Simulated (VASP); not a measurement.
# How the atoms sit in GaNi

GaNi (space group Pm3̄m, No. 221); a = 2.879 Å. This is the relaxed structure, by r²SCAN in VASP.

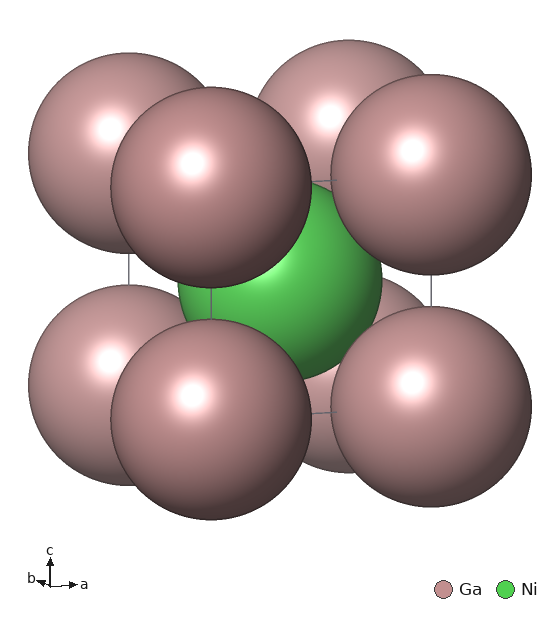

Balls are drawn so that nearest neighbours touch.

Each Ga has eight Ni neighbours, 2.49 Å away, at the corners of a regular cube. Around each Ni lie eight Ga, at the corners of a regular cube, 2.49 Å away.

With 1 formula unit in a cell of 23.9 Å³ the density is 8.94 g/cm³. The relaxed cell's volume is 0.8 % smaller than the measured one.

Run time: 34 s on 2 MPI ranks of Intel Xeon 6975P-C (Granite Rapids), shared host (VASP, cell relaxation, r2SCAN, spin-polarised, GaNi, 2 atoms, k-mesh 7×7×7, cutoff 520 eV).
